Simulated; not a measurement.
# TaRh3: under pressure, part 2 of 4

Aim: for TaRh3, follow cell and modes under pressure.

DFT PBEsol, scalar-relativistic, plane waves, PAW. Earlier steps stand in the parts before.

**4. Elastic constants at 3 GPa**

input.yaml

```yaml
crystal:
  lattice:
    - [3.8347673543, 0.0, 0.0]
    - [0.0, 3.8347673543, 0.0]
    - [0.0, 0.0, 3.8347673543]
  atoms:
    - { symbol: Ta, position: [0.0, 0.0, 0.0] }
    - { symbol: Rh, position: [0.0, 0.5, 0.5] }
    - { symbol: Rh, position: [0.5, 0.0, 0.5] }
    - { symbol: Rh, position: [0.5, 0.5, 0.0] }
basis:
  ecutwfc: 420
kpoints:
  mp_grid: { grid: [12, 12, 12] }
hamiltonian:
  xc: pbesol
scf:
  occupations: { method: fermi_dirac, width: 0.15 }
output:
  forces: true
  stress: true
  eigenvalues: true
elastic:
  mode: relaxed_ion
  amplitude: 0.005
  stencil: two_point
```

On the command line:

```
$ dft run input.yaml --threads 1 --pin off --max-ram 3072MiB --backend cpu --events-out ev --progress --plain --runs-dir out
```

What it wrote:

```text
Warning: RAYON_NUM_THREADS=1 ignored (pool sized by the plan → 1); use --threads N
band count auto-derived: 41 (N_el = 64.0; filled up to band 32; 39 by the electrons, moments and atoms)
Engine: dft, aarch64-unknown-linux-gnu
Pseudopotentials: kind: paw
Pseudopotential: Ta, paw, valence charge 13, recommended cutoff 420 eV (normal), Ta.paw
Pseudopotential: Rh, paw, valence charge 17, recommended cutoff 420 eV (normal), Rh.paw
Functional definition: PBEsol
  exchange = pbesol_x
  correlation = pbesol_c
Crystal: 4 atoms, lattice volume = 56.392 Å³
Basis set: ecut = 420 eV, 1141 PW (Γ), exchange–correlation on 54×54×54 points (8 copies of the dense FFT grid, shifted against one another)
Bands: 41, of which v1, the nominal top of the filled ones, is band 32 counted from 1 (31 counted from 0)
Symmetry: 48 space group operations
Space group: Pm-3m (ITA 221), of the structure as read, at distance tolerance 3.8e-5 Å
k-points: 84 of 1728
Non-local potential: Ta, projectors of the file, l = 0: 3, l = 1: 2, l = 2: 2, l = 3: 1
Non-local potential: Rh, projectors of the file, l = 0: 3, l = 1: 2, l = 2: 2, l = 3: 1
PAW form: soft (Blöchl's): semilocal exchange-correlation on the pseudo side does not see the compensation charge
PAW frozen core: Ta, regenerated for the run's functional, and the local potential with it (the file was generated under x = pbe(κ = 0.804, μ = 0.2195149727645171), c = pbe(β = 0.06672455060314922))
PAW frozen core: Rh, regenerated for the run's functional, and the local potential with it (the file was generated under x = pbe(κ = 0.804, μ = 0.2195149727645171), c = pbe(β = 0.06672455060314922))
PAW one-centre angular grid: Ta, 590 points (default); XC on 64 Gauss nodes
PAW one-centre angular grid: Rh, 590 points (default); XC on 64 Gauss nodes
Initial density: superposition of atomic densities (neutral atoms: chi_scale 0, normalization atom), corrected by the library's trained network
Initial wavefunctions: pseudopotential atomic-orbital guess
Functional: x = pbesol(κ = 0.804, μ = 0.12345679012345678), c = pbesol(β = 0.046)
SCF iter   1: F=—  HF=-28825.323659 eV  |F-HF|=—  |Δ(HF+E_count)|=         —  Δρ=1.01e-2  dr2=7.30e-2  ethr=1.77e-3  ⟨swp⟩=5.7  Hψ=12330  notcnv=0
preconditioner: auto → Kerker (q_TF=auto, 2.786 Å⁻¹)  [metal: Δε(μ)=0.011 eV  Ē_g=7.234 eV  σ=0.150 eV  W_gap=0.02  n_scr=18 (ndim 8)  ℏωp=28.0 eV  f_vac=0.000  D(μ)=2.18/eV (n_scr^D=18)]
SCF iter   2: F=—  HF=-28825.316340 eV  |F-HF|=—  |Δ(HF+E_count)|=   7.32e-3  Δρ=4.45e-3  dr2=1.59e-2  ethr=1.14e-4  ⟨swp⟩=1.0  Hψ=4116  notcnv=0
SCF iter   3: F=—  HF=-28825.313988 eV  |F-HF|=—  |Δ(HF+E_count)|=   2.35e-3  Δρ=7.17e-4  dr2=3.72e-4  ethr=2.48e-5  ⟨swp⟩=1.8  Hψ=4122  notcnv=0
SCF iter   4: F=—  HF=-28825.313931 eV  |F-HF|=—  |Δ(HF+E_count)|=   5.75e-5  Δρ=1.32e-4  dr2=2.32e-5  ethr=5.82e-7  ⟨swp⟩=2.2  Hψ=5387  notcnv=0
SCF iter   5: F=—  HF=-28825.313938 eV  |F-HF|=—  |Δ(HF+E_count)|=   7.17e-6  Δρ=3.50e-5  dr2=3.80e-7  ethr=3.62e-8  ⟨swp⟩=1.2  Hψ=3465  notcnv=0
SCF iter   6: F=—  HF=-28825.313937 eV  |F-HF|=—  |Δ(HF+E_count)|=   9.50e-7  Δρ=4.41e-6  dr2=9.84e-9  ethr=5.94e-10  ⟨swp⟩=2.1  Hψ=4673  notcnv=0
SCF iter   7: F=—  HF=-28825.313937 eV  |F-HF|=—  |Δ(HF+E_count)|=  4.00e-11  Δρ=1.56e-6  dr2=1.37e-9  ethr=1.54e-11  ⟨swp⟩=2.5  Hψ=5819  notcnv=0
SCF iter   8: F=—  HF=-28825.313937 eV  |F-HF|=—  |Δ(HF+E_count)|=  2.76e-10  Δρ=3.06e-7  dr2=6.01e-11  ethr=2.14e-12  ⟨swp⟩=2.0  Hψ=4650  notcnv=0
SCF iter   9: F=—  HF=-28825.313937 eV  |F-HF|=—  |Δ(HF+E_count)|=  1.46e-11  Δρ=4.77e-8  dr2=1.72e-12  ethr=9.39e-14 (applied; sched 1.00e-12)  ⟨swp⟩=2.0  Hψ=4677  notcnv=0
SCF iter  10: F=-28825.313937 eV  HF=-28825.313937 eV  |F-HF|=1.46e-11  |Δ(HF+E_count)|=  7.28e-12  Δρ=8.24e-9  dr2=3.80e-14  ethr=1.00e-12  ⟨swp⟩=4.7  Hψ=10958  notcnv=0
SCF 1 converged in 10 iterations: F = -28825.313937 eV  dr2 = 3.80e-14
Crystal: 4 atoms, lattice volume = 56.110 Å³
Basis set: ecut = 420 eV, 1085 PW (Γ), exchange–correlation on 54×54×54 points (8 copies of the dense FFT grid, shifted against one another)
Symmetry: 16 space group operations
k-points: 196 of 1728
Initial density: handed on by an earlier stage of this run
Initial wavefunctions: those handed on with the density
iter 1 solved again at ethr=3.42e-6 eV; its pass at ethr=3.10e-3 eV (dr2=2.19e-3 eV) is discarded
SCF iter   1: F=—  HF=-28825.306850 eV  |F-HF|=—  |Δ(HF+E_count)|=         —  Δρ=1.40e-3  dr2=2.00e-3  ethr=3.42e-6  ⟨swp⟩=2.2  Hψ=32976  notcnv=0
preconditioner: auto → Kerker (q_TF=auto, 2.789 Å⁻¹)  [metal: Δε(μ)=0.003 eV  Ē_g=7.294 eV  σ=0.150 eV  W_gap=0.00  n_scr=18 (ndim 8)  ℏωp=28.0 eV  f_vac=0.000  D(μ)=2.18/eV (n_scr^D=18)]
SCF iter   2: F=—  HF=-28825.306659 eV  |F-HF|=—  |Δ(HF+E_count)|=   1.91e-4  Δρ=7.12e-4  dr2=5.85e-4  ethr=3.12e-6  ⟨swp⟩=1.0  Hψ=8036  notcnv=0
SCF iter   3: F=—  HF=-28825.306574 eV  |F-HF|=—  |Δ(HF+E_count)|=   8.49e-5  Δρ=1.24e-4  dr2=2.00e-5  ethr=9.14e-7  ⟨swp⟩=1.0  Hψ=8036  notcnv=0
SCF iter   4: F=—  HF=-28825.306577 eV  |F-HF|=—  |Δ(HF+E_count)|=   3.73e-6  Δρ=2.76e-5  dr2=5.49e-7  ethr=3.13e-8  ⟨swp⟩=1.1  Hψ=8050  notcnv=0
SCF iter   5: F=—  HF=-28825.306576 eV  |F-HF|=—  |Δ(HF+E_count)|=   1.32e-6  Δρ=7.02e-6  dr2=1.75e-8  ethr=8.57e-10  ⟨swp⟩=2.0  Hψ=11197  notcnv=0
SCF iter   6: F=—  HF=-28825.306576 eV  |F-HF|=—  |Δ(HF+E_count)|=   3.40e-9  Δρ=1.20e-6  dr2=8.59e-10  ethr=2.74e-11  ⟨swp⟩=2.2  Hψ=13012  notcnv=0
SCF iter   7: F=—  HF=-28825.306576 eV  |F-HF|=—  |Δ(HF+E_count)|=  1.09e-10  Δρ=5.49e-7  dr2=1.92e-10  ethr=1.34e-12  ⟨swp⟩=2.2  Hψ=13356  notcnv=0
SCF iter   8: F=—  HF=-28825.306576 eV  |F-HF|=—  |Δ(HF+E_count)|=  3.27e-11  Δρ=1.06e-7  dr2=7.55e-12  ethr=3.00e-13 (applied; sched 1.00e-12)  ⟨swp⟩=2.0  Hψ=10470  notcnv=0
SCF iter   9: F=—  HF=-28825.306576 eV  |F-HF|=—  |Δ(HF+E_count)|=    0.00e0  Δρ=3.50e-8  dr2=6.73e-13  ethr=1.18e-14 (applied; sched 1.00e-12)  ⟨swp⟩=2.1  Hψ=10620  notcnv=0
SCF iter  10: F=-28825.306576 eV  HF=-28825.306576 eV  |F-HF|=0.00e0  |Δ(HF+E_count)|=  3.64e-12  Δρ=9.26e-9  dr2=3.49e-14  ethr=1.00e-12  ⟨swp⟩=4.0  Hψ=24739  notcnv=0
SCF 2 converged in 10 iterations: F = -28825.306576 eV  dr2 = 3.49e-14
Crystal: 4 atoms, lattice volume = 56.674 Å³
iter 1 solved again at ethr=8.89e-10 eV; its pass at ethr=3.10e-3 eV (dr2=5.69e-7 eV) is discarded
SCF iter   1: F=—  HF=-28825.317152 eV  |F-HF|=—  |Δ(HF+E_count)|=         —  Δρ=1.34e-4  dr2=5.88e-7  ethr=8.89e-10  ⟨swp⟩=2.6  Hψ=32963  notcnv=0
preconditioner: auto → Kerker (q_TF=auto, 2.784 Å⁻¹)  [metal: Δε(μ)=0.005 eV  Ē_g=7.216 eV  σ=0.150 eV  W_gap=0.01  n_scr=18 (ndim 8)  ℏωp=27.9 eV  f_vac=0.000  D(μ)=2.23/eV (n_scr^D=18)]
SCF iter   2: F=—  HF=-28825.317164 eV  |F-HF|=—  |Δ(HF+E_count)|=   1.25e-5  Δρ=6.81e-5  dr2=1.60e-7  ethr=8.89e-10  ⟨swp⟩=1.0  Hψ=8036  notcnv=0
SCF iter   3: F=—  HF=-28825.317165 eV  |F-HF|=—  |Δ(HF+E_count)|=   6.35e-7  Δρ=2.64e-6  dr2=5.53e-9  ethr=2.50e-10  ⟨swp⟩=1.0  Hψ=8036  notcnv=0
SCF iter   4: F=—  HF=-28825.317165 eV  |F-HF|=—  |Δ(HF+E_count)|=   1.16e-9  Δρ=1.15e-6  dr2=5.51e-10  ethr=8.65e-12  ⟨swp⟩=1.3  Hψ=8108  notcnv=0
SCF iter   5: F=—  HF=-28825.317165 eV  |F-HF|=—  |Δ(HF+E_count)|=  1.09e-11  Δρ=1.05e-7  dr2=5.35e-12  ethr=8.61e-13 (applied; sched 1.00e-12)  ⟨swp⟩=2.1  Hψ=10624  notcnv=0
SCF iter   6: F=—  HF=-28825.317165 eV  |F-HF|=—  |Δ(HF+E_count)|=  3.64e-12  Δρ=3.42e-8  dr2=9.23e-13  ethr=8.36e-15 (applied; sched 1.00e-12)  ⟨swp⟩=2.1  Hψ=12003  notcnv=0
SCF iter   7: F=-28825.317165 eV  HF=-28825.317165 eV  |F-HF|=7.28e-12  |Δ(HF+E_count)|=  3.64e-12  Δρ=8.70e-9  dr2=2.75e-14  ethr=1.00e-12  ⟨swp⟩=2.8  Hψ=27357  notcnv=0
SCF 3 converged in 7 iterations: F = -28825.317165 eV  dr2 = 2.75e-14
Basis set: ecut = 420 eV, 1117 PW (Γ), exchange–correlation on 54×54×54 points (8 copies of the dense FFT grid, shifted against one another)
Symmetry: 8 space group operations
k-points: 301 of 1728
iter 1 solved again at ethr=1.59e-7 eV; its pass at ethr=3.10e-3 eV (dr2=1.02e-4 eV) is discarded
SCF iter   1: F=—  HF=-28825.313001 eV  |F-HF|=—  |Δ(HF+E_count)|=         —  Δρ=5.52e-4  dr2=5.16e-5  ethr=1.59e-7  ⟨swp⟩=3.0  Hψ=56912  notcnv=0
preconditioner: auto → Kerker (q_TF=auto, 2.786 Å⁻¹)  [metal: Δε(μ)=0.003 eV  Ē_g=7.259 eV  σ=0.150 eV  W_gap=0.01  n_scr=18 (ndim 8)  ℏωp=28.0 eV  f_vac=0.000  D(μ)=2.21/eV (n_scr^D=18)]
SCF iter   2: F=—  HF=-28825.313002 eV  |F-HF|=—  |Δ(HF+E_count)|=   3.58e-7  Δρ=2.83e-4  dr2=1.68e-5  ethr=8.07e-8  ⟨swp⟩=1.0  Hψ=12341  notcnv=0
SCF iter   3: F=—  HF=-28825.312995 eV  |F-HF|=—  |Δ(HF+E_count)|=   6.45e-6  Δρ=3.70e-5  dr2=5.12e-7  ethr=2.63e-8  ⟨swp⟩=2.2  Hψ=19580  notcnv=0
SCF iter   4: F=—  HF=-28825.312995 eV  |F-HF|=—  |Δ(HF+E_count)|=   4.81e-7  Δρ=7.53e-6  dr2=9.20e-9  ethr=8.00e-10  ⟨swp⟩=2.6  Hψ=19772  notcnv=0
SCF iter   5: F=—  HF=-28825.312995 eV  |F-HF|=—  |Δ(HF+E_count)|=  5.13e-10  Δρ=1.13e-6  dr2=2.34e-10  ethr=1.44e-11  ⟨swp⟩=1.6  Hψ=15385  notcnv=0
SCF iter   6: F=—  HF=-28825.312995 eV  |F-HF|=—  |Δ(HF+E_count)|=  1.82e-11  Δρ=1.92e-7  dr2=7.09e-12  ethr=3.65e-13 (applied; sched 1.00e-12)  ⟨swp⟩=2.5  Hψ=20636  notcnv=0
SCF iter   7: F=-28825.312995 eV  HF=-28825.312995 eV  |F-HF|=3.64e-12  |Δ(HF+E_count)|=  7.28e-12  Δρ=2.44e-8  dr2=9.50e-14  ethr=1.00e-12  ⟨swp⟩=3.1  Hψ=52338  notcnv=0
SCF 4 converged in 7 iterations: F = -28825.312995 eV  dr2 = 9.50e-14
iter 1 solved again at ethr=3.05e-10 eV; its pass at ethr=3.10e-3 eV (dr2=1.95e-7 eV) is discarded
SCF iter   1: F=—  HF=-28825.312985 eV  |F-HF|=—  |Δ(HF+E_count)|=         —  Δρ=7.91e-5  dr2=1.89e-7  ethr=3.05e-10  ⟨swp⟩=2.6  Hψ=50678  notcnv=0
preconditioner: auto → Kerker (q_TF=auto, 2.786 Å⁻¹)  [metal: Δε(μ)=0.003 eV  Ē_g=7.260 eV  σ=0.150 eV  W_gap=0.01  n_scr=18 (ndim 8)  ℏωp=28.0 eV  f_vac=0.000  D(μ)=2.21/eV (n_scr^D=18)]
SCF iter   2: F=—  HF=-28825.312995 eV  |F-HF|=—  |Δ(HF+E_count)|=   9.79e-6  Δρ=4.00e-5  dr2=4.00e-8  ethr=2.95e-10  ⟨swp⟩=1.0  Hψ=12341  notcnv=0
SCF iter   3: F=—  HF=-28825.312995 eV  |F-HF|=—  |Δ(HF+E_count)|=   2.56e-7  Δρ=2.70e-6  dr2=6.12e-10  ethr=6.25e-11  ⟨swp⟩=1.0  Hψ=12341  notcnv=0
SCF iter   4: F=—  HF=-28825.312995 eV  |F-HF|=—  |Δ(HF+E_count)|=  9.17e-10  Δρ=4.15e-7  dr2=7.40e-11  ethr=9.56e-13 (applied; sched 1.00e-12)  ⟨swp⟩=1.2  Hψ=12436  notcnv=0
SCF iter   5: F=—  HF=-28825.312995 eV  |F-HF|=—  |Δ(HF+E_count)|=  1.46e-11  Δρ=7.07e-8  dr2=4.21e-12  ethr=1.16e-13 (applied; sched 1.00e-12)  ⟨swp⟩=2.2  Hψ=16163  notcnv=0
SCF iter   6: F=—  HF=-28825.312995 eV  |F-HF|=—  |Δ(HF+E_count)|=  3.64e-12  Δρ=1.73e-8  dr2=1.36e-13  ethr=6.58e-15 (applied; sched 1.00e-12)  ⟨swp⟩=2.3  Hψ=16690  notcnv=0
SCF iter   7: F=-28825.312995 eV  HF=-28825.312995 eV  |F-HF|=1.82e-11  |Δ(HF+E_count)|=  1.09e-11  Δρ=3.71e-9  dr2=6.92e-15  ethr=1.00e-12  ⟨swp⟩=4.0  Hψ=37435  notcnv=0
SCF 5 converged in 7 iterations: F = -28825.312995 eV  dr2 = 6.92e-15
SCF converged after 10 iterations
Free energy (F): -28825.313937 eV
Harris-Foulkes:  -28825.313937 eV  (|F-HF|=1.46e-11)
Internal energy: -28825.143854 eV  (E = F + TS)
E sigma→0 (E₀):  -28825.228896 eV
Entropy (-TS):   -0.170083 eV (-42.521 meV/atom)
Fermi energy:    22.521796 eV
--- Per-component energies (eV) ---
  E_band       = -313.718960
  E_kinetic    = 2091.061102
  E_local      = -5303.414635  (includes V_loc(G=0)·N_el)
  E_nonlocal   = 1084.532634
  E_hartree    = 1892.984732
  E_xc         = -882.072320
  E_vxc        = -1042.044299  (∫ρ·V_xc dr)
  E_paw        = -18843.749749  (= ΣΔE_a)
  E_vpaw       = -929.825814  (= ΣTr[D̂ρ^β])
  E_aug_tail   = 0.002581  (compensation charges beyond the density's cutoff)
  E_ewald      = -8865.530444
  E_core_change = 1.042246  (= ΣΔE_core)
  E_smearing   = -0.170083  (= −TS)
  E_closure    = -0.000000  (closes the sum)
  Σ components = -28825.313937   (vs F -28825.313937, Δ=0.00e0)
--- Forces (eV/Å), atoms counted from 1 ---
  atom   1  Ta    -0.00000000     0.00000000     0.00000000
  atom   2  Rh     0.00000000     0.00000000    -0.00000000
  atom   3  Rh     0.00000000    -0.00000000    -0.00000000
  atom   4  Rh     0.00000000    -0.00000000    -0.00000000
  max |Σ_I F_I| component: 8.57e-29 eV/Å
--- Stress (GPa, compression-positive) ---
        2.998188      -0.000000       0.000000
        0.000000       2.998188       0.000000
        0.000000       0.000000       2.998188
  P = ⅓ Tr σ = 2.9982 GPa (29.982 kbar)
--- Band table (eV; the first three rows and the last of 84) ---
  k-point 0: bands = ["-56.0610", "-55.9574", "-55.9574", "-45.7052", "-24.1726", "-24.1726", "-24.1726", "-23.9201", "-23.9201", "-23.9201", "-23.6863", "-23.6863", "-23.6863", "-12.1842", "-12.1842", "-12.1842", "14.0869", "16.1257", "16.1257", "16.4438", "16.7490", "16.7490", "16.7490", "19.8546", "19.8546", "19.8546", "21.9738", "21.9738", "22.9968", "23.5392", "23.5392", "23.5392", "25.7676", "25.7676", "25.8645", "25.8645", "25.8645", "27.1813", "27.1813", "27.1813", "34.6327"]
  k-point 1: bands = ["-56.0594", "-55.9589", "-55.9574", "-45.7052", "-24.1679", "-24.1679", "-24.1652", "-23.9215", "-23.9215", "-23.9206", "-23.6941", "-23.6895", "-23.6895", "-12.1891", "-12.1853", "-12.1853", "14.1881", "16.1909", "16.1999", "16.5042", "16.7908", "16.8162", "16.8162", "19.7879", "19.9003", "19.9003", "21.8998", "21.9883", "22.9207", "23.2181", "23.2181", "23.5394", "25.1918", "25.6530", "25.6530", "25.6826", "26.0015", "27.1677", "27.5907", "27.5907", "34.3594"]
  k-point 2: bands = ["-56.0548", "-55.9635", "-55.9573", "-45.7054", "-24.1545", "-24.1545", "-24.1437", "-23.9259", "-23.9259", "-23.9222", "-23.7168", "-23.6985", "-23.6985", "-12.2024", "-12.1885", "-12.1885", "14.4841", "16.3720", "16.4154", "16.6812", "16.9143", "17.0160", "17.0160", "19.5968", "20.0317", "20.0317", "21.6880", "22.0255", "22.4897", "22.4897", "22.6954", "23.5401", "24.2293", "25.1703", "25.1703", "25.4577", "25.7983", "27.1322", "28.4909", "28.4909", "33.8580"]
  k-point 83: bands = ["-55.9912", "-55.9912", "-55.9912", "-45.7043", "-24.2513", "-24.1791", "-24.1791", "-24.1791", "-23.7613", "-23.7613", "-23.7613", "-23.6621", "-23.6621", "-12.2058", "-12.2058", "-12.2058", "16.1870", "16.4963", "16.4963", "16.4963", "19.3379", "19.3379", "19.3379", "19.9019", "19.9019", "19.9019", "20.1862", "20.1862", "23.0875", "23.0875", "23.0875", "23.1628", "23.3635", "23.3635", "23.3635", "25.4043", "25.4043", "25.4043", "26.2564", "26.2564", "31.3560"]
--- Elastic constants: 2 strain directions × 2 members + reference (group order 48) ---
  dense FFT box of the reference and of every strained cell: 27×27×27
  strains applied: 11, 23; error gains: componentwise 1.00 (the most a stress slope's error grows in a printed constant), spectral 1.73 (1 for all six strains in a standard setting)
  C = ∂σ_k/∂η_j (tension-positive GPa; Voigt order 11 22 33 23 13 12):
       471.529    221.120    221.120     -0.000     -0.000     -0.000
       221.120    471.529    221.120     -0.000     -0.000     -0.000
       221.120    221.120    471.529     -0.000     -0.000     -0.000
         0.000      0.000     -0.000    214.228      0.000     -0.000
         0.000      0.000     -0.000      0.000    214.228      0.000
        -0.000     -0.000     -0.000      0.000      0.000    214.228
  reference stress σ⁰ (GPa):     -2.998     -2.998     -2.998     -0.000     -0.000     -0.000
  C* (energy form; C + prestress term) asymmetry max|C*_kj − C*_jk| = 2.842e-14 GPa — a small one proves nothing (zero by symmetry where the batch's group is 432, −43m or m−3m); a large one is finite-difference/SCF noise where every solve meets its electron count
  moduli (Voigt/Reuss/Hill, GPa): K = 304.59/304.59/304.59   G = 178.62/166.79/172.70   E = 435.76   ν = 0.262
  mechanically stable: yes (min eigenvalue of sym C = 214.23 GPa)
  strain η (Voigt 11):  stress-route row diagonal C_11 = 471.53 GPa, energy-path curvature d²(F+E_count+ΔE)/dδ²/Ω₀ = 471.53 GPa
         δ    σ_11 (GPa)             F (eV)   n_scf  n_hpsi   n_pw
    -5.000e-3      -5.3912      -28825.3065762      10  143178   1112   relax 0 steps, max|allowed force component| 2.54e-29 eV/Å
     5.000e-3      -0.6759      -28825.3171648       7  109807   1141   relax 0 steps, max|allowed force component| 3.94e-29 eV/Å
  strain η (Voigt 23):  stress-route row diagonal C_44 = 214.23 GPa, energy-path curvature d²(F+E_count+ΔE)/dδ²/Ω₀ = 215.69 GPa
         δ    σ_23 (GPa)             F (eV)   n_scf  n_hpsi   n_pw
    -5.000e-3      -1.0711      -28825.3129948       7  201088   1118   relax 0 steps, max|allowed force component| 9.07e-30 eV/Å
     5.000e-3       1.0711      -28825.3129948       7  162210   1118   relax 0 steps, max|allowed force component| 6.31e-30 eV/Å
```

Wall time 1.8 min (1 thread of Arm Neoverse V2, shared host); peak memory 0.76 GiB.

The cell stands under 3.0 GPa, so these are stress–strain coefficients at that pressure.

What follows for a polycrystal (Hill averages; density 14.419 g/cm³):

| quantity | value |
| --- | --- |
| bulk modulus B | 304.6 GPa |
| shear modulus G | 172.7 GPa |
| B/G | 1.76 |
| universal anisotropy index | 0.35 |
| sound speeds v_l, v_t | 6091, 3461 m/s |
| Debye temperature Θ | 474 K |

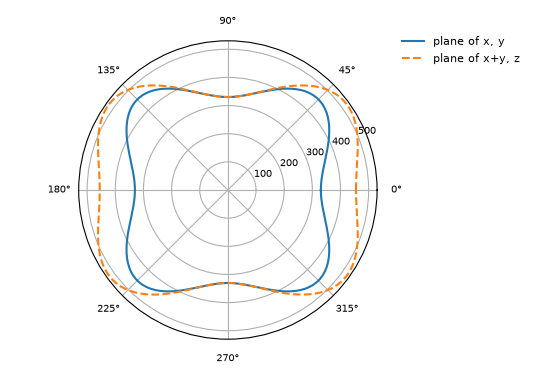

Young's modulus (GPa, as the radius) by direction in planes through the Cartesian axes; the angle runs from the first direction named to the second, and planes that repeat another are left out.

[end of part 2 of 4]
